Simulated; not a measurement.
# Lattice vibrations of BAs along high-symmetry lines

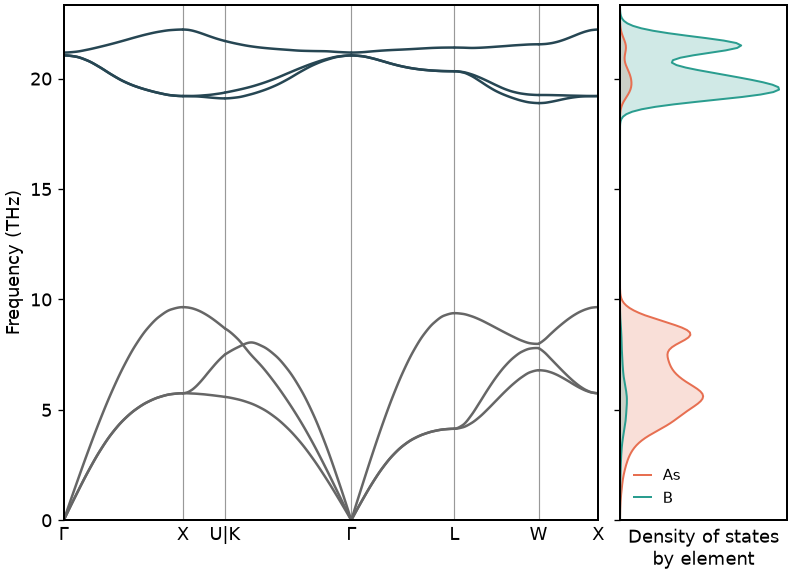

BAs, cubic, space group F4̄3m (No. 216), with a = 4.732 Å. The plot shows phonons computed with LDA from displaced atoms in supercells that cover a 6 × 6 × 6 mesh of wavevectors (a plane-wave cutoff of 420 eV and 6 × 6 × 6 k-points for the unit cell), at the computed lattice constants. Acoustic and optical branches have colours of their own. The density of states beside it is slightly smoothed.

A gap from 9.65 to 18.89 THz parts the acoustic from the optical branches. As has most of the kinetic energy under the gap (about 95 %), B over it (about 95 %). The slopes of the acoustic branches next to Γ give speeds of sound towards X of 5.2 km/s for the two transverse waves and 7.3 km/s for the longitudinal one. Along Γ–X, for example, the two lowest branches coincide: they are the transverse acoustic pair, which reaches 5.75 THz at X.

```
point                      frequencies (THz)
    Γ           0.00 (3×), 21.05 (2×), 21.17
    X     5.75 (2×), 9.65, 19.20 (2×), 22.22
 U, K  5.58, 7.50, 8.68, 19.10, 19.36, 21.70
    L     4.14 (2×), 9.37, 20.33 (2×), 21.40
    W  6.79, 7.79, 7.99, 18.89, 19.25, 21.55
```

Cost of the run (finite-displacement phonons and thermal conductivity, LDA, BAs, 2 atoms in the unit cell, k-mesh 6×6×6, cutoff 420 eV, q-mesh 6×6×6, third-order supercell 3×3×3, dense mesh 23×23×23): 18 min of wall time on 8 threads of Arm Neoverse V1, shared host.
